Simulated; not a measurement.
**Run report: SnO2, geometry relaxation**

SnO2 (Pa-3, 12 atoms in the cell), computed with DFT PBEsol, scalar-relativistic, plane waves, PAW, no spin polarisation.

The structure derives from a Materials Project entry. Figures and captions count atoms from 1; the log counts them from 0 in places.

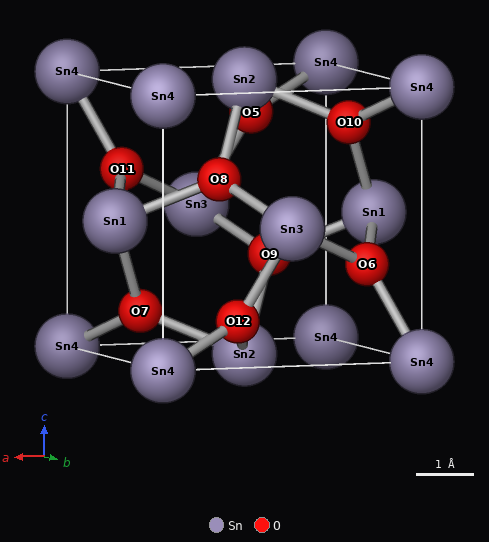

*The starting structure (ball-and-stick view of the cell of the calculation, seen at an oblique angle; atoms are numbered from 1 in the order of the input).*

The input:
```yaml
crystal:
  lattice:
    - [4.8656895671, 0.0, 0.0]
    - [0.0, 4.8656895671, 0.0]
    - [0.0, 0.0, 4.8656895671]
  atoms:
    - { symbol: Sn, position: [0.0, 0.5, 0.5] }
    - { symbol: Sn, position: [0.5, 0.5, 0.0] }
    - { symbol: Sn, position: [0.5, 0.0, 0.5] }
    - { symbol: Sn, position: [0.0, 0.0, 0.0] }
    - { symbol: O, position: [0.3458863674, 0.1541136326, 0.8458863674] }
    - { symbol: O, position: [0.1541136326, 0.8458863674, 0.3458863674] }
    - { symbol: O, position: [0.8458863674, 0.3458863674, 0.1541136326] }
    - { symbol: O, position: [0.6541136326, 0.6541136326, 0.6541136326] }
    - { symbol: O, position: [0.3458863674, 0.3458863674, 0.3458863674] }
    - { symbol: O, position: [0.1541136326, 0.6541136326, 0.8458863674] }
    - { symbol: O, position: [0.8458863674, 0.1541136326, 0.6541136326] }
    - { symbol: O, position: [0.6541136326, 0.8458863674, 0.1541136326] }
basis:
  ecutwfc: 420
kpoints:
  mp_grid: { grid: [6, 6, 6] }
hamiltonian:
  xc: pbesol
scf:
  occupations: { method: fixed }
output:
  forces: true
  stress: true
  eigenvalues: true
  write_density: true
  write_potential: true
  elf: true
  volumetric_format: npy
relax:
  adjacent_minimum: "off"
  f_tol: 0.002
  max_steps: 60
  cell: { stress_tol: 0.02225, p_target: 44.5 }
```

Launched with:
```bash
dft run input.yaml --threads 4 --pin off --max-ram 10240MiB --backend cpu --events-out ev --progress --plain --runs-dir out
```

The program's output:
```
Engine: dft, x86_64-unknown-linux-gnu
Pseudopotentials: kind: paw
Pseudopotential: Sn, paw, valence charge 14, recommended cutoff 420 eV (normal), Sn.paw
Pseudopotential: O, paw, valence charge 6, recommended cutoff 420 eV (normal), O.paw
Functional definition: PBEsol
  exchange = pbesol_x
  correlation = pbesol_c
Crystal: 12 atoms, lattice volume = 115.195 Å³
Basis set: ecut = 420 eV, 2301 PW (Γ), exchange–correlation on 72×72×72 points (8 copies of the dense FFT grid, shifted against one another)
Bands: 64, of which v1, the nominal top of the filled ones, is band 52 counted from 1 (51 counted from 0)
Symmetry: 24 space group operations
Space group: Pa-3 (ITA 205), of the structure as read, at distance tolerance 4.9e-5 Å
k-points: 24 of 216
Non-local potential: Sn, projectors of the file, l = 0: 2, l = 1: 2, l = 2: 2, l = 3: 2
Non-local potential: O, projectors of the file, l = 0: 2, l = 1: 2, l = 2: 1
PAW form: soft (Blöchl's): semilocal exchange-correlation on the pseudo side does not see the compensation charge
PAW frozen core: Sn, regenerated for the run's functional, and the local potential with it (the file was generated under x = pbe(κ = 0.804, μ = 0.2195149727645171), c = pbe(β = 0.06672455060314922))
PAW frozen core: O, regenerated for the run's functional, and the local potential with it (the file was generated under x = pbe(κ = 0.804, μ = 0.2195149727645171), c = pbe(β = 0.06672455060314922))
PAW one-centre angular grid: Sn, 590 points (default); XC on 64 Gauss nodes
PAW one-centre angular grid: O, 110 points (default); XC on 64 Gauss nodes
Initial density: superposition of atomic densities (neutral atoms: chi_scale 0, normalization atom), corrected by the library's trained network
Initial wavefunctions: pseudopotential atomic-orbital guess
Functional: x = pbesol(κ = 0.804, μ = 0.12345679012345678), c = pbesol(β = 0.046)
SCF iter   1: F=—  HF=-28283.017219 eV  |F-HF|=—  |Δ(HF+E_count)|=         —  Δρ=1.91e-2  dr2=3.11e-1  ethr=1.77e-3  ⟨swp⟩=4.7  Hψ=5811  notcnv=0  defer=223
preconditioner: auto → Resta (q_TF=auto, 2.682 Å⁻¹)  ε∞=3.9  [insulator: Δε(μ)=2.360 eV  Ē_g=20.575 eV  n_scr=32 (ndim 8)  ℏωp=35.3 eV  f_vac=0.000  ε∞_Penn≈3.9]
SCF iter   2: F=—  HF=-28282.927150 eV  |F-HF|=—  |Δ(HF+E_count)|=   9.01e-2  Δρ=3.51e-3  dr2=8.40e-3  ethr=2.99e-4  ⟨swp⟩=2.0  Hψ=2273  notcnv=0  defer=219
SCF iter   3: F=—  HF=-28282.926594 eV  |F-HF|=—  |Δ(HF+E_count)|=   5.56e-4  Δρ=1.66e-3  dr2=1.59e-3  ethr=8.08e-6  ⟨swp⟩=2.0  Hψ=2670  notcnv=0  defer=229
SCF iter   4: F=—  HF=-28282.926493 eV  |F-HF|=—  |Δ(HF+E_count)|=   1.02e-4  Δρ=3.10e-4  dr2=1.08e-4  ethr=1.53e-6  ⟨swp⟩=3.0  Hψ=2286  notcnv=0  defer=224
SCF iter   5: F=—  HF=-28282.926495 eV  |F-HF|=—  |Δ(HF+E_count)|=   2.27e-6  Δρ=6.69e-5  dr2=2.98e-6  ethr=1.04e-7  ⟨swp⟩=2.4  Hψ=2200  notcnv=0  defer=173
SCF iter   6: F=—  HF=-28282.926485 eV  |F-HF|=—  |Δ(HF+E_count)|=   9.97e-6  Δρ=1.05e-5  dr2=1.07e-7  ethr=2.87e-9  ⟨swp⟩=2.0  Hψ=2058  notcnv=0  defer=167
SCF iter   7: F=-28282.926485 eV  HF=-28282.926485 eV  |F-HF|=3.90e-9  |Δ(HF+E_count)|=   1.22e-8  Δρ=3.03e-6  dr2=5.56e-9  ethr=9.62e-11  ⟨swp⟩=18.5  Hψ=12509  notcnv=0
SCF 1 converged in 7 iterations: F = -28282.926485 eV  dr2 = 5.56e-9
  greatest PAW one-centre occupation: 0.998 electrons in one spin orbital (limit 2), on the Sn atom at site 2 (counted from 0), in its partial waves of l = 2
relax step   1: F+E_penalty+E_count = -28282.92648481 eV  Δ(F+E_penalty+E_count) = +0.000e0 eV  max|allowed force component| = 3.910e-4 eV/Å  Δτ_max = 0.0000 Å  P = +44.489 GPa  Ω = 115.195 Å³  (7 SCF iters, dr2 threshold 1.00e-7 eV, accepted)
Initial density: handed on by an earlier stage of this run
Initial wavefunctions: pseudopotential atomic-orbital guess (no wavefunctions were taken with the density)
iter 1 solved again at ethr=1.13e-7 eV; its pass at ethr=3.10e-3 eV (dr2=1.17e-4 eV) is discarded
SCF iter   1: F=—  HF=-28282.926495 eV  |F-HF|=—  |Δ(HF+E_count)|=         —  Δρ=4.72e-6  dr2=1.37e-8  ethr=1.13e-7  ⟨swp⟩=3.5  Hψ=9948  notcnv=0  defer=236
eigensolver tolerance schedule: the retry pair's looser diagonalisation over-reported the residual by 8554.12 of it (diagonalisation noise at 0.45 of the residual, at the tolerance the schedule requests for it); recorded, not acted on — ethr = c·dr2/N_el stays at c = 1.0e-1
preconditioner: auto → Resta (q_TF=auto, 2.682 Å⁻¹)  ε∞=3.9  [insulator: Δε(μ)=2.489 eV  Ē_g=20.616 eV  n_scr=32 (ndim 8)  ℏωp=35.3 eV  f_vac=0.000  ε∞_Penn≈3.9]
SCF iter   2: F=—  HF=-28282.926485 eV  |F-HF|=—  |Δ(HF+E_count)|=   1.06e-5  Δρ=1.69e-6  dr2=2.44e-9  ethr=1.32e-11  ⟨swp⟩=4.0  Hψ=3589  notcnv=0  defer=217
SCF iter   3: F=—  HF=-28282.926485 eV  |F-HF|=—  |Δ(HF+E_count)|=  5.89e-10  Δρ=7.23e-7  dr2=4.42e-10  ethr=2.35e-12  ⟨swp⟩=2.0  Hψ=1918  notcnv=0  defer=217
SCF iter   4: F=—  HF=-28282.926485 eV  |F-HF|=—  |Δ(HF+E_count)|=  6.55e-11  Δρ=6.69e-7  dr2=3.00e-10  ethr=1.00e-12  ⟨swp⟩=2.9  Hψ=2486  notcnv=0  defer=217
SCF iter   5: F=—  HF=-28282.926485 eV  |F-HF|=—  |Δ(HF+E_count)|=  7.28e-11  Δρ=3.39e-7  dr2=7.50e-11  ethr=1.00e-12  ⟨swp⟩=1.0  Hψ=1372  notcnv=0  defer=217
SCF iter   6: F=-28282.926485 eV  HF=-28282.926485 eV  |F-HF|=7.28e-12  |Δ(HF+E_count)|=  3.27e-11  Δρ=1.18e-7  dr2=7.80e-12  ethr=1.00e-12  ⟨swp⟩=15.0  Hψ=9659  notcnv=0
SCF 2 converged in 6 iterations: F = -28282.926485 eV  dr2 = 7.80e-12
  greatest PAW one-centre occupation: 0.998 electrons in one spin orbital (limit 2), on the Sn atom at site 0 (counted from 0), in its partial waves of l = 2
relax step   2: F+E_penalty+E_count = -28282.92648481 eV  Δ(F+E_penalty+E_count) = -2.601e-9 eV  max|allowed force component| = 3.945e-4 eV/Å  Δτ_max = 0.0000 Å  P = +44.489 GPa  Ω = 115.195 Å³  stress off target by 1.15e-2 GPa  SCF on the basis re-selected at this cell (its energy is not comparable with the rows above)  (6 SCF iters)
```

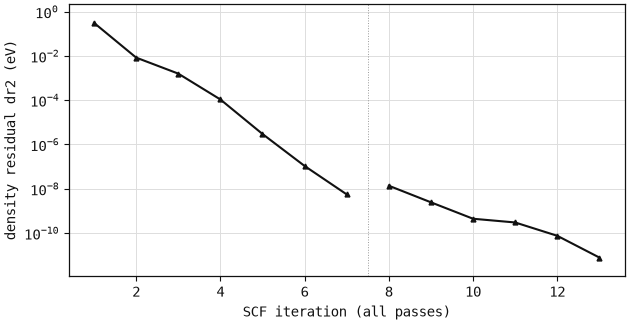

*Convergence of the self-consistent field: density residual dr2 against the SCF iteration. The dotted lines part the SCF passes of the relaxation: geometry steps, rejected trials and re-solves on a re-selected basis.*

The passes take 7 and 6 iterations.

```
basis re-selected at this cell: Δ(F+E_penalty+E_count) = -2.601e-9 eV, ΔP = -0.000 GPa vs the last step (what re-selecting the basis moved, of the pressure what is left beyond the Pulay correction that the steps carried, after the strain that the cell walked since its last selection, with what the two solves' SCF thresholds leave and, on support functions, any second-order correction that the steps lacked; it is no measure of the basis error at this ecutwfc). This SCF's stress stands 1.15e-2 GPa from its target on what of the cell is left free (relax.cell.stress_tol is 2.22e-2 GPa) and its largest allowed force component is 3.95e-4 eV/Å (relax.f_tol is 2.00e-3 eV/Å): within both
SCF converged after 6 iterations
Free energy (F): -28282.926485 eV
Harris-Foulkes:  -28282.926485 eV  (|F-HF|=7.28e-12)
Internal energy: -28282.926485 eV  (E = F + TS)
E sigma→0 (E₀):  -28282.926485 eV
Fermi energy:    13.193405 eV
--- Per-component energies (eV) ---
  E_band       = 148.619087
  E_kinetic    = 2205.608444
  E_local      = -4204.266920  (includes V_loc(G=0)·N_el)
  E_nonlocal   = 284.392063
  E_hartree    = 2396.256382
  E_xc         = -2100.529510
  E_vxc        = -1141.084394  (∫ρ·V_xc dr)
  E_paw        = -17535.907606  (= ΣΔE_a)
  E_vpaw       = -1788.563063  (= ΣTr[D̂ρ^β])
  E_aug_tail   = 0.020136  (compensation charges beyond the density's cutoff)
  E_ewald      = -9329.921137
  E_core_change = 1.421662  (= ΣΔE_core)
  E_smearing   = -0.000000  (= −TS)
  E_closure    = -0.000000  (closes the sum)
  Σ components = -28282.926485   (vs F -28282.926485, Δ=0.00e0)
--- Forces (eV/Å), atoms counted from 1 ---
  atom   1  Sn     0.00000000    -0.00000000    -0.00000000
  atom   2  Sn     0.00000000    -0.00000000     0.00000000
  atom   3  Sn     0.00000000    -0.00000000     0.00000000
  atom   4  Sn     0.00000000    -0.00000000    -0.00000000
  atom   5  O     -0.00039454     0.00039454    -0.00039454
  atom   6  O      0.00039454    -0.00039454    -0.00039454
  atom   7  O     -0.00039454    -0.00039454     0.00039454
  atom   8  O      0.00039454     0.00039454     0.00039454
  atom   9  O     -0.00039454    -0.00039454    -0.00039454
  atom  10  O      0.00039454     0.00039454    -0.00039454
  atom  11  O     -0.00039454     0.00039454     0.00039454
  atom  12  O      0.00039454    -0.00039454     0.00039454
  max |Σ_I F_I| component: 2.09e-17 eV/Å
--- Stress (GPa, compression-positive) ---
       44.488550      -0.000000       0.000000
       -0.000000      44.488550       0.000000
        0.000000       0.000000      44.488550
  P = ⅓ Tr σ = 44.4885 GPa (444.885 kbar)
--- Band table (eV; the first three rows and the last of 24) ---
  k-point 0: bands = ["-8.0643", "-8.0643", "-8.0643", "-7.2391", "-6.7005", "-6.7005", "-6.7005", "-6.6024", "-6.6024", "-6.4752", "-6.4752", "-6.4752", "-6.3507", "-6.3507", "-6.3507", "-6.2353", "-6.2353", "-6.2226", "-6.2226", "-6.2226", "-6.1063", "-4.6106", "-4.6106", "-4.6106", "-3.3112", "-1.8012", "-1.8012", "-1.8012", "5.5694", "5.5694", "5.5694", "6.9527", "6.9527", "6.9527", "7.5338", "7.5338", "10.0246", "10.0246", "10.0246", "10.6051", "10.6051", "10.6051", "11.1190", "12.0045", "12.0045", "12.0045", "12.5180", "12.5447", "12.5447", "13.0396", "13.0396", "13.0396", "15.6826", "20.9312", "20.9312", "20.9312", "21.8311", "21.8311", "21.8311", "22.7017", "22.7017", "22.7017", "23.3422", "25.6083"]
  k-point 1: bands = ["-8.0157", "-8.0098", "-8.0038", "-7.1488", "-6.7881", "-6.7803", "-6.7592", "-6.6885", "-6.6008", "-6.4788", "-6.4626", "-6.4617", "-6.4026", "-6.3739", "-6.3591", "-6.2696", "-6.2398", "-6.2382", "-6.2341", "-6.2264", "-6.1037", "-4.8366", "-4.3774", "-4.3280", "-3.2391", "-1.9321", "-1.8895", "-1.8440", "5.2342", "5.3351", "5.8169", "7.0746", "7.0796", "7.2810", "7.4756", "8.0677", "9.8113", "9.8517", "10.2093", "10.2384", "10.6610", "10.7993", "10.9489", "11.9041", "12.0057", "12.0993", "12.2103", "12.4660", "12.5923", "12.9094", "13.0079", "13.0657", "16.3117", "20.2835", "20.5075", "20.6948", "21.9679", "22.0303", "22.4657", "22.6002", "22.8398", "23.0867", "23.3352", "25.1776"]
  k-point 2: bands = ["-7.8890", "-7.8735", "-7.8259", "-7.1986", "-7.0138", "-7.0007", "-6.8002", "-6.6600", "-6.5969", "-6.4836", "-6.4276", "-6.4275", "-6.4161", "-6.4049", "-6.3911", "-6.3183", "-6.2693", "-6.2630", "-6.2499", "-6.2370", "-6.0619", "-5.3536", "-3.8713", "-3.7009", "-3.1566", "-2.3460", "-2.0695", "-1.9619", "4.8219", "4.9375", "6.5569", "7.2484", "7.3901", "7.4004", "8.0155", "8.8834", "9.2688", "9.3914", "9.5087", "10.5967", "10.7596", "10.9028", "11.0592", "11.1796", "11.8473", "11.9812", "12.2693", "12.4619", "12.5246", "12.8413", "12.9866", "13.1074", "17.5042", "19.6315", "19.7046", "20.1012", "22.0531", "22.0886", "22.5911", "23.2424", "23.2511", "23.6597", "23.9210", "24.4565"]
  k-point 23: bands = ["-7.8762", "-7.8762", "-7.8762", "-7.8762", "-6.6483", "-6.6483", "-6.6483", "-6.6483", "-6.4757", "-6.4757", "-6.4757", "-6.4757", "-6.2958", "-6.2958", "-6.2958", "-6.2958", "-6.2548", "-6.2548", "-6.2548", "-6.2548", "-4.7329", "-4.7329", "-4.7329", "-4.7329", "-2.9093", "-2.9093", "-2.9093", "-2.9093", "6.7953", "6.7953", "6.7953", "6.7953", "8.3883", "8.3883", "8.3883", "8.3883", "8.9359", "8.9359", "8.9359", "8.9359", "10.9327", "10.9327", "10.9327", "10.9327", "12.0081", "12.0081", "12.0081", "12.0081", "12.5261", "12.5261", "12.5261", "12.5261", "20.1070", "20.1070", "20.1070", "20.1070", "21.5749", "21.5749", "21.5749", "21.5749", "25.8532", "25.8532", "25.8532", "25.8532"]
--- Relaxed structure (1 steps of the walk, 1 accepted, 1 SCFs on fresh bases) ---
  F+E_penalty+E_count = -28282.92648481 eV   max|allowed force component| = 3.945e-4 eV/Å   (the final SCF, on the basis selected at the relaxed cell)
  cell:  # Å, volume = 115.1949 Å³
    - [4.8656895671, 0.0, 0.0]
    - [0.0, 4.8656895671, 0.0]
    - [0.0, 0.0, 4.8656895671]
  atoms:
    - { symbol: Sn, position: [0.0, 0.5, 0.5] }
    - { symbol: Sn, position: [0.5, 0.5, 0.0] }
    - { symbol: Sn, position: [0.5, 0.0, 0.5] }
    - { symbol: Sn, position: [0.0, 0.0, 0.0] }
    - { symbol: O, position: [0.3458863674, 0.1541136326, 0.8458863674] }
    - { symbol: O, position: [0.1541136326, 0.8458863674, 0.3458863674] }
    - { symbol: O, position: [0.8458863674, 0.3458863674, 0.1541136326] }
    - { symbol: O, position: [0.6541136326, 0.6541136326, 0.6541136326] }
    - { symbol: O, position: [0.3458863674, 0.3458863674, 0.3458863674] }
    - { symbol: O, position: [0.1541136326, 0.6541136326, 0.8458863674] }
    - { symbol: O, position: [0.8458863674, 0.1541136326, 0.6541136326] }
    - { symbol: O, position: [0.6541136326, 0.8458863674, 0.1541136326] }
```

Trajectory as extended XYZ (Å, eV, eV/Å), 2 frames, from step=1 to step=2:
```
12
Lattice="4.8657 0.0000 0.0000 0.0000 4.8657 0.0000 0.0000 0.0000 4.8657" Properties=species:S:1:pos:R:3:forces:R:3 step=1 energy=-28282.92648 pressure_GPa=44.49
Sn    0.0000    2.4328    2.4328    0.0000   0.0000   0.0000
Sn    2.4328    2.4328    0.0000    0.0000   0.0000   0.0000
Sn    2.4328    0.0000    2.4328    0.0000   0.0000   0.0000
Sn    0.0000    0.0000    0.0000    0.0000   0.0000   0.0000
O     1.6830    0.7499    4.1158   -0.0004   0.0004  -0.0004
O     0.7499    4.1158    1.6830    0.0004  -0.0004  -0.0004
O     4.1158    1.6830    0.7499   -0.0004  -0.0004   0.0004
O     3.1827    3.1827    3.1827    0.0004   0.0004   0.0004
O     1.6830    1.6830    1.6830   -0.0004  -0.0004  -0.0004
O     0.7499    3.1827    4.1158    0.0004   0.0004  -0.0004
O     4.1158    0.7499    3.1827   -0.0004   0.0004   0.0004
O     3.1827    4.1158    0.7499    0.0004  -0.0004   0.0004
12
Lattice="4.8657 0.0000 0.0000 0.0000 4.8657 0.0000 0.0000 0.0000 4.8657" Properties=species:S:1:pos:R:3:forces:R:3 step=2 energy=-28282.92648 pressure_GPa=44.49
Sn    0.0000    2.4328    2.4328    0.0000   0.0000   0.0000
Sn    2.4328    2.4328    0.0000    0.0000   0.0000   0.0000
Sn    2.4328    0.0000    2.4328    0.0000   0.0000   0.0000
Sn    0.0000    0.0000    0.0000    0.0000   0.0000   0.0000
O     1.6830    0.7499    4.1158   -0.0004   0.0004  -0.0004
O     0.7499    4.1158    1.6830    0.0004  -0.0004  -0.0004
O     4.1158    1.6830    0.7499   -0.0004  -0.0004   0.0004
O     3.1827    3.1827    3.1827    0.0004   0.0004   0.0004
O     1.6830    1.6830    1.6830   -0.0004  -0.0004  -0.0004
O     0.7499    3.1827    4.1158    0.0004   0.0004  -0.0004
O     4.1158    0.7499    3.1827   -0.0004   0.0004   0.0004
O     3.1827    4.1158    0.7499    0.0004  -0.0004   0.0004
```

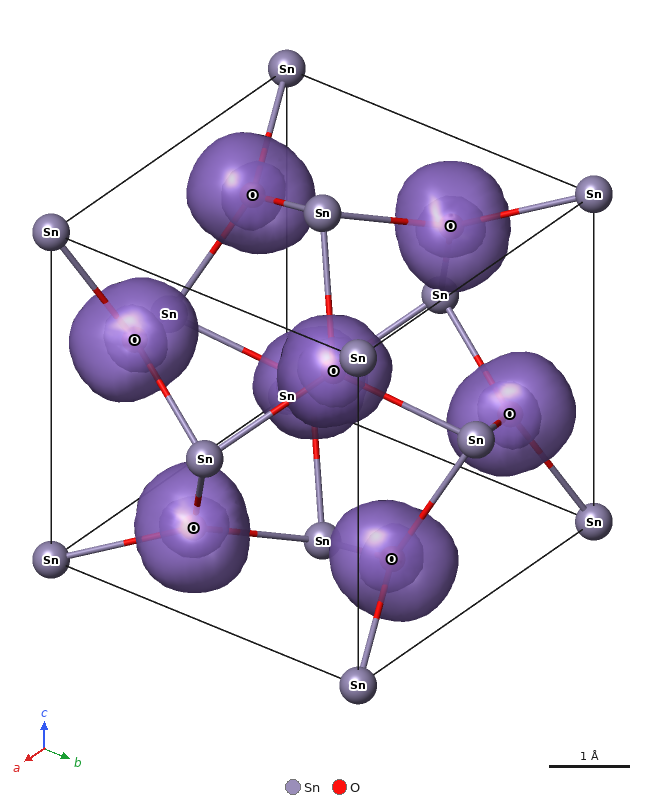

*Isosurface of the electron localisation function at 0.75 (purple), seen at an oblique angle. Only the valence region is drawn (cores and ρ < 0.01 e/Å³ removed). Sticks mark near contacts. The outline is the cell set on symmetry axes.*

Profiles from the grid: Sn–O (1.99 Å): the ELF is about 0.25 at the midpoint. In a PAW calculation such maps are meaningful between the atoms, not at the nuclei.

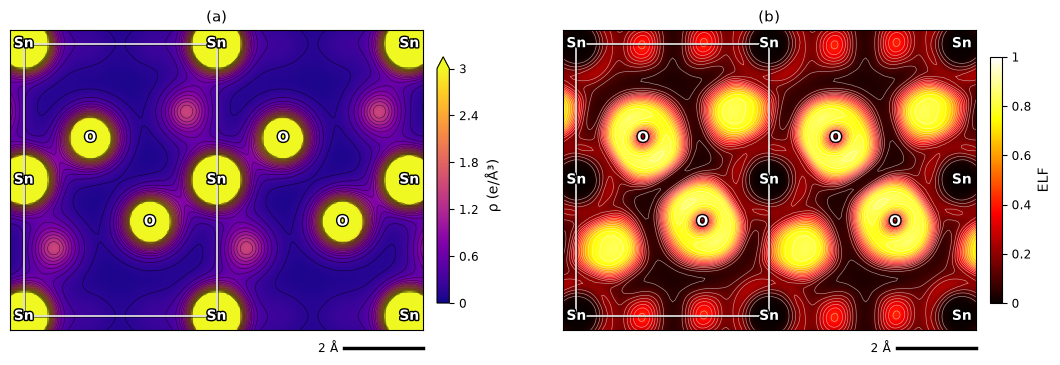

*(a) valence charge density (pseudo); (b) ELF on the (110) plane of the conventional cell.*

Atoms in the plane: Sn and O. Sn–O (1.99 Å): ρ at the midpoint is about 0.78 e/Å³; the ELF is about 0.25 at the midpoint. Away from the nuclei the density in this plane falls to 0.08 e/Å³ at its lowest.

Summary:

```tsv
quantity	value
outcome	converged
space group (tolerance 0.01 Å)	Pa-3 (205)
electrons treated	104
free energy	−28282.9265 eV
Fermi energy	13.193 eV
gap on the k-point mesh	2.49 eV
pressure	44.49 GPa
final volume	115.19 Å³
largest force (length of the vector) at the end	0.001 eV/Å
final cell	a = 4.866 Å, b = 4.866 Å, c = 4.866 Å, α = 90.00°, β = 90.00°, γ = 90.00°
hardware	4 threads of Intel Xeon @ 2.50GHz (Skylake/Cascade Lake), 12 GiB of memory available, shared host
wall time	9.6 s (CPU time 35 s)
peak memory	0.64 GiB
```

The cell was relaxed to the target pressure of the input; what is minimised is then the enthalpy E + pV.
